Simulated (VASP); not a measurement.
# Nb₃Ir: electron bands

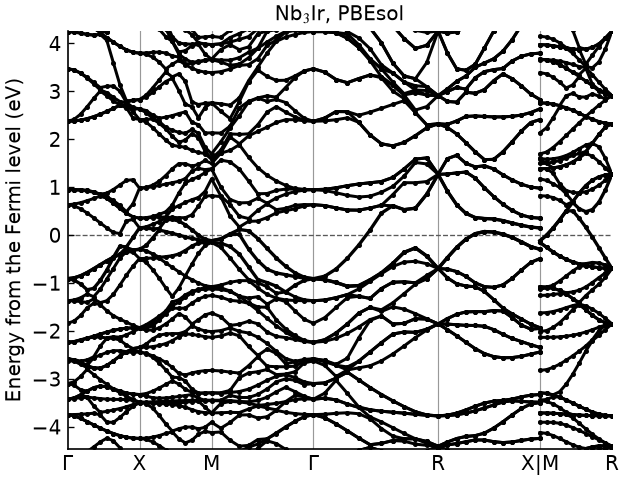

Nb₃Ir, cubic, space group Pm3̄n (No. 223), a = 5.134 Å. The bands below were computed with PBEsol in VASP (6 × 6 × 6 k-points). Dots are the computed points. Zero is the Fermi level.

There is no gap: three bands pass through the Fermi level on the path. The lowest of them runs from −1.19 eV between Γ and M (about 27 % of the way from Γ) to 0.08 eV between R and X (about 45 % of the way from R). Another, higher up, runs from −1.07 eV between Γ and R (about 27 % of the way from Γ) to 0.51 eV between M and R (about 45 % of the way from M). No spin–orbit coupling is included, which for Ir changes the bands noticeably.

Run time: 3 min on 8 MPI ranks of AMD EPYC 7R43 (Zen 3), shared host (VASP, SCF and bands, PBEsol, Nb3Ir, 8 atoms, k-mesh 6×6×6, cutoff 400 eV).
